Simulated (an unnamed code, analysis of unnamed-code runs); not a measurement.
## Does N_C go to the (001) surface of MgAl2C2?

How does the energy of N_C change with depth under the (001) face of MgAl2C2? Model: a cell of 90 host atoms with 1 C taken out and 1 N put in, a symmetric slab with vacuum.

Program: the unnamed code. Level of theory: plane-wave PAW DFT, PBE; a slab with vacuum, neutral defects. Results are calculated unless marked as measured.

### Step 1. Starting point

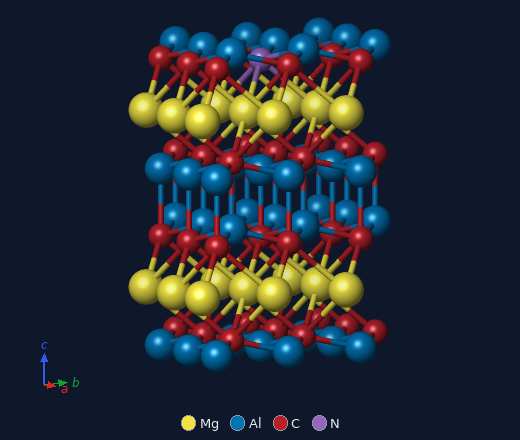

The starting structure, seen from the side, with the c axis up (magnesium yellow, aluminium blue, carbon red, nitrogen purple).

The cell holds 90 atoms: 18 Mg, 36 Al, 35 C and 1 N. Cell: a = 10.172 Å, b = 10.172 Å, c = 23.000 Å, α = 90.0°, β = 90.0°, γ = 120.0°. It derives from MgAl2C2 (space group P-3m1), repeated 3×3×1. Vacuum lies along c. Nearest the centre at fractional (0.556, 0.446, 0.697): N49 at 0.00 Å, Al75 at 2.00 Å, Al35 at 2.00 Å, Al45 at 2.00 Å, Mg72 at 2.53 Å, Mg82 at 2.53 Å, Mg42 at 2.53 Å, C89 at 3.39 Å.

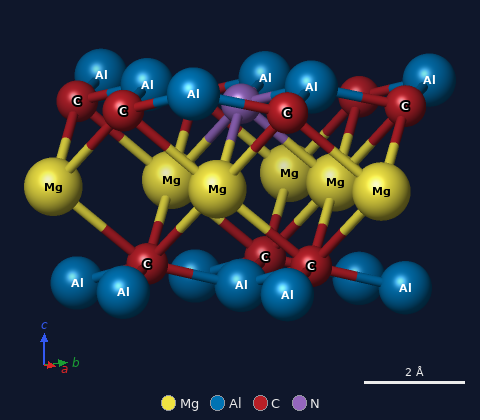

The atoms within 5 Å of the centre.

Coordinates:

```xyz
90
Lattice="10.1719 0.0000 0.0000 -5.0860 8.8092 0.0000 0.0000 0.0000 23.0000" Properties=species:S:1:pos:R:3
Mg   -0.0048    0.0105    8.5877
Mg   -0.0036    0.0105   14.4204
Al   -0.0043    1.9681   10.6275
Al    1.6903    0.9891    6.5706
Al   -0.0032    1.9679   16.4381
Al    1.6911    0.9892   12.3807
C     1.6909    0.9893   10.1667
C    -0.0052    1.9678    6.9827
C     1.6920    0.9891   16.0262
C    -0.0040    1.9681   12.8420
Mg   -1.7003    2.9467    8.5880
Mg   -1.6987    2.9467   14.4208
Al   -1.6997    4.9043   10.6279
Al   -0.0052    3.9254    6.5705
Al   -1.6988    4.9045   16.4379
Al   -0.0041    3.9256   12.3808
C    -0.0043    3.9257   10.1667
C    -1.7004    4.9043    6.9823
C    -0.0035    3.9255   16.0262
C    -1.6995    4.9044   12.8418
Mg   -3.3952    5.8832    8.5880
Mg   -3.3947    5.8830   14.4205
Al   -3.3950    7.8408   10.6275
Al   -1.7004    6.8619    6.5705
Al   -3.3941    7.8406   16.4380
Al   -1.6997    6.8620   12.3811
C    -1.6998    6.8619   10.1666
C    -3.3957    7.8407    6.9826
C    -1.6988    6.8620   16.0260
C    -3.3949    7.8408   12.8421
Mg    3.3861    0.0103    8.5878
Mg    3.3866    0.0105   14.4207
Al    3.3863    1.9680   10.6275
Al    5.0810    0.9891    6.5703
Al    3.3871    1.9681   16.4381
Al    5.0816    0.9891   12.3809
C     5.0815    0.9890   10.1666
C     3.3857    1.9678    6.9822
C     5.0826    0.9894   16.0261
C     3.3864    1.9680   12.8420
Mg    1.6905    2.9469    8.5878
Mg    1.6916    2.9468   14.4201
Al    1.6910    4.9044   10.6276
Al    3.3857    3.9253    6.5703
Al    1.6919    4.9044   16.4380
Al    3.3866    3.9256   12.3808
C     3.3864    3.9257   10.1666
C     1.6903    4.9040    6.9822
N     3.3872    3.9256   16.0261
C     1.6912    4.9044   12.8420
Mg   -0.0049    5.8830    8.5878
Mg   -0.0035    5.8833   14.4206
Al   -0.0045    7.8406   10.6277
Al    1.6904    6.8617    6.5705
Al   -0.0035    7.8409   16.4380
Al    1.6911    6.8619   12.3808
C     1.6909    6.8619   10.1664
C    -0.0050    7.8406    6.9821
C     1.6918    6.8620   16.0260
C    -0.0043    7.8406   12.8418
Mg    6.7763    0.0100    8.5882
Mg    6.7777    0.0104   14.4202
Al    6.7769    1.9677   10.6278
Al    8.4714    0.9889    6.5707
Al    6.7780    1.9680   16.4380
Al    8.4726    0.9891   12.3807
C     8.4724    0.9891   10.1668
C     6.7762    1.9679    6.9824
C     8.4734    0.9893   16.0261
C     6.7771    1.9677   12.8419
Mg    5.0815    2.9466    8.5878
Mg    5.0823    2.9466   14.4209
Al    5.0819    4.9042   10.6277
Al    6.7763    3.9255    6.5704
Al    5.0825    4.9043   16.4380
Al    6.7772    3.9253   12.3811
C     6.7771    3.9253   10.1666
C     5.0810    4.9042    6.9822
C     6.7778    3.9256   16.0259
C     5.0820    4.9043   12.8419
Mg    3.3861    5.8828    8.5880
Mg    3.3868    5.8833   14.4206
Al    3.3863    7.8406   10.6275
Al    5.0809    6.8618    6.5705
Al    3.3872    7.8408   16.4378
Al    5.0818    6.8619   12.3808
C     5.0817    6.8618   10.1667
C     3.3856    7.8405    6.9825
C     5.0825    6.8619   16.0258
C     3.3864    7.8407   12.8419
```

The cell's shortest repeat is 10.2 Å.

### Step 2. The clean slab

The slab is cut stoichiometric, symmetric and without a dipole, at the in-plane lattice of the database's bulk structure, and all its atoms relax. Miller indices refer to pymatgen's conventional standard cell, whose axes can be ordered otherwise than in the space-group symbol.

File slab/input.yaml:

```yaml
crystal:
  lattice:
    - [3.390646, 0.0, 0.0]
    - [-1.695323, 2.936386, 0.0]
    - [0.0, 0.0, 23.0]
  atoms:
    - { symbol: Mg, position: [0.0, 0.0, 0.3733975] }
    - { symbol: Mg, position: [0.0, 0.0, 0.6266025] }
    - { symbol: Al, position: [0.3333333, 0.6666667, 0.4620215] }
    - { symbol: Al, position: [0.6666667, 0.3333333, 0.2847734] }
    - { symbol: Al, position: [0.3333333, 0.6666667, 0.7152266] }
    - { symbol: Al, position: [0.6666667, 0.3333333, 0.5379785] }
    - { symbol: C, position: [0.6666667, 0.3333333, 0.4417831] }
    - { symbol: C, position: [0.3333333, 0.6666667, 0.3050119] }
    - { symbol: C, position: [0.6666667, 0.3333333, 0.6949881] }
    - { symbol: C, position: [0.3333333, 0.6666667, 0.5582169] }
basis:
  ecutwfc: 420
  xc_grid: 2
hamiltonian:
  xc: pbe
  pseudopotentials: { kind: paw, paw: { folder: soft_1 } }
kpoints:
  mp_grid: { grid: [6, 6, 1] }
scf:
  occupations: { method: fermi_dirac, width: 0.01 }
  max_iter: 80
relax:
  f_tol: 0.01
  max_steps: 100
  random_displacement: { amplitude: 0.03, seed: 8813 }
output:
  forces: true
  eigenvalues: true
```

Started as:

```console
dft run input.yaml --threads 32 --pin off --max-ram 84787MiB --backend cuda --events-out ev --progress --plain --runs-dir out --max-vram 78GiB
```

Numbers of over 12 decimals in the logs are rounded to 6 here.

Log:

```text
[...]
Engine: dft, aarch64-unknown-linux-gnu
[...]
Pseudopotential: Mg, paw, valence charge 10, recommended cutoff 420 eV (normal), soft_1/Mg.paw
Pseudopotential: Al, paw, valence charge 3, recommended cutoff 420 eV (normal), soft_1/Al.paw
Pseudopotential: C, paw, valence charge 4, recommended cutoff 420 eV (normal), soft_1/C.paw
Functional definition: PBE
[...]
Crystal: 10 atoms, lattice volume = 228.994 Å³
Basis set: ecut = 420 eV, 4505 PW (Γ), exchange–correlation on 48×48×320 points (8 copies of the dense FFT grid, shifted against one another)
Bands: 34, of which v1, the nominal top of the filled ones, is band 24 counted from 1 (23 counted from 0)
[...]
k-points: 20 of 36 (time reversal used)
[...]
Functional: x = pbe(κ = 0.804, μ = 0.219515), c = pbe(β = 0.066725)
SCF iter   1: F=—  HF=-7011.016977 eV  |F-HF|=—  |Δ(HF+E_count)|=         —  Δρ=9.38e-2  dr2=3.74e1  ethr=3.10e-3  ⟨swp⟩=9.2  Hψ=3768  notcnv=0
[...]
SCF iter   7: F=-7000.504875 eV  HF=-7000.504875 eV  |F-HF|=5.00e-8  |Δ(HF+E_count)|=   9.13e-8  Δρ=4.18e-6  dr2=7.91e-8  ethr=2.08e-10  ⟨swp⟩=10.2  Hψ=3286  notcnv=0
SCF 4 converged in 7 iterations: F = -7000.504875 eV  dr2 = 7.91e-8
relax step   4: F+E_penalty+E_count = -7000.50487465 eV  Δ(F+E_penalty+E_count) = -2.217e-4 eV  max|allowed force component| = 2.728e-3 eV/Å  Δτ_max = 0.0053 Å  (7 SCF iters, accepted)
SCF converged after 7 iterations
Free energy (F): -7000.504875 eV
[...]
Fermi energy:    3.158817 eV
--- Per-component energies (eV) ---
[...]
--- Forces (eV/Å), atoms counted from 1 ---
[...]
--- Band table (eV; the first three rows and the last of 20) ---
[...]
--- Relaxed structure (4 steps of the walk, 4 accepted, 0 SCFs on fresh bases) ---
[...]
```

Wall time 4.1 s (1 × NVIDIA GB200 with 32 threads of Arm Neoverse V2, shared host); peak memory 1.1 GiB.

The steps of the relaxation:

```csv
step,energy less that of the first step (eV),largest force component (eV/Å)
1,0.0000,0.5802
2,-0.0565,0.3233
3,-0.0701,0.0354
4,-0.0703,0.0027
```

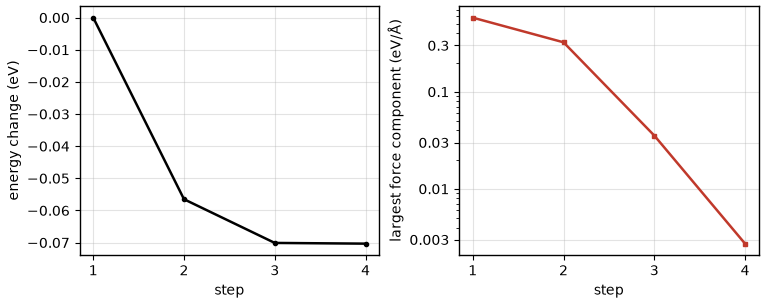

Energy and largest force along the relaxation.

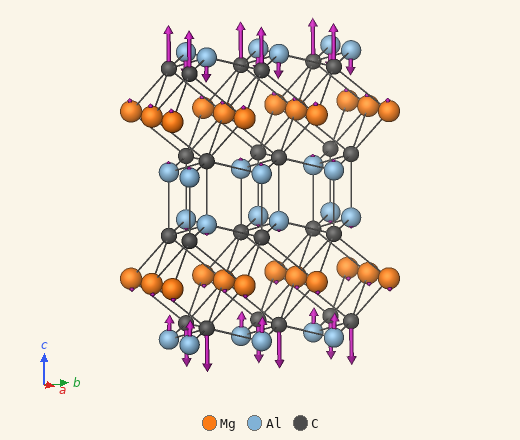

Displacements in the relaxation from the typed sites, exaggerated, the mean shift taken out; the longest in the cell stands for 0.04 Å. 2×3×1 cells are drawn. Some periodic images of atoms are drawn too.

The atoms that moved most (Å, from the sites as typed, ahead of the random displacement, the mean shift of all atoms taken out):

```csv
atom,dx,dy,dz,length
C8,0.000,0.001,-0.037,0.037
C9,0.000,0.000,0.037,0.037
Al5,0.000,0.000,-0.017,0.017
Al4,0.000,0.001,0.017,0.017
```

With the common shift taken out, atoms move by up to 0.04 Å from the bulk-cut sites, and by up to 0.04 Å along the normal.

On a dense mesh the slab's energy differs by 2 meV an atom, so the sampling is kept; the layers are compared at one sampling, where most of this error should cancel, which was not tested.

### Step 3. Does the supercell reconstruct?

The clean supercell is relaxed from displaced atoms, since a reconstruction that only the larger cell allows would otherwise be counted to the defect.

File pristine.relax/input.yaml:

```yaml
crystal:
  lattice:
    - [10.171938, 0.0, 0.0]
    - [-5.085969, 8.809158, 0.0]
    - [0.0, 0.0, 23.0]
  atoms:
    - { symbol: Mg, position: [0.00016698, 0.00122197, 0.37338897] }
    - { symbol: Mg, position: [0.00015873, 0.00111446, 0.62698103] }
    - { symbol: Al, position: [0.11128906, 0.22339475, 0.46208298] }
    - { symbol: Al, position: [0.22239336, 0.11235981, 0.28568205] }
[... 80 atom lines left out ...]
    - { symbol: Al, position: [0.77793946, 0.89000503, 0.71468118] }
    - { symbol: Al, position: [0.88905961, 0.77893424, 0.5382909] }
    - { symbol: C, position: [0.88906934, 0.77895032, 0.44203197] }
    - { symbol: C, position: [0.77794924, 0.89013892, 0.30359169] }
    - { symbol: C, position: [0.88905294, 0.77889604, 0.69676981] }
    - { symbol: C, position: [0.77794756, 0.89004537, 0.55834266] }
basis:
  ecutwfc: 420
  xc_grid: 2
hamiltonian:
  xc: pbe
  pseudopotentials: { kind: paw, paw: { folder: soft_1 } }
kpoints:
  mp_grid: { grid: [2, 2, 1] }
scf:
  occupations: { method: fermi_dirac, width: 0.01 }
  max_iter: 80
output:
  forces: true
relax:
  f_tol: 0.015
  max_steps: 80
  random_displacement: { amplitude: 0.05, seed: 8822 }
```

Log:

```text
[...]
Crystal: 90 atoms, lattice volume = 2060.943 Å³
Basis set: ecut = 420 eV, 40121 PW (Γ), exchange–correlation on 144×144×320 points (8 copies of the dense FFT grid, shifted against one another)
Bands: 306, of which v1, the nominal top of the filled ones, is band 216 counted from 1 (215 counted from 0)
[...]
k-points: 4
[...]
relax step   1: F+E_penalty+E_count = -63003.15160031 eV  Δ(F+E_penalty+E_count) = +0.000e0 eV  max|allowed force component| = 1.236e0 eV/Å  Δτ_max = 0.0000 Å  (10 SCF iters, dr2 threshold 5.63e-6 eV, [...]
[...]
SCF iter   2: F=—  HF=-63004.235271 eV  |F-HF|=—  |Δ(HF+E_count)|=   1.43e-1  Δρ=1.60e-3  dr2=7.80e-2  ethr=1.34e-4  ⟨swp⟩=3.8  Hψ=1373  notcnv=0  defer=340
[...]
SCF iter   6: F=-63004.214987 eV  HF=-63004.214993 eV  |F-HF|=5.71e-6  |Δ(HF+E_count)|=   5.52e-6  Δρ=2.43e-5  dr2=2.30e-5  ethr=2.21e-8  ⟨swp⟩=3.0  Hψ=3551  notcnv=0
SCF 2 converged in 6 iterations: F = -63004.214987 eV  dr2 = 2.30e-5
[...]
SCF 4 converged in 7 iterations: F = -63004.543872 eV  dr2 = 3.09e-8
[...]
relax step   4: F+E_penalty+E_count = -63004.54387197 eV  Δ(F+E_penalty+E_count) = -1.812e-3 eV  max|allowed force component| = 2.638e-3 eV/Å  Δτ_max = 0.0094 Å  (7 SCF iters, accepted)
SCF converged after 7 iterations
[...]
```

Elapsed: 4.2 s, on 1 × NVIDIA GB200 with 32 threads; peak memory 1.4 GiB; 19 s of CPU time.

Atoms end at most 0.00 Å from the small cell's positions, so the small cell's structure is at least a local minimum.

[end of part 1 of 3]

[Logs are printed without paths, hosts, clocks, repeated set-up lines and the standing remarks that a program may print on its own settings, such as how far it seeks lower states.]

[Hosts, paths, dates, database ids (printed as entryN), source tags and the programs' standing remarks are cut or masked in the printed files.]

[Maps of the electrostatic potential energy from the unnamed code leave out the sawtooth potential of an applied field or a dipole correction, so their vacuum need not be flat.]
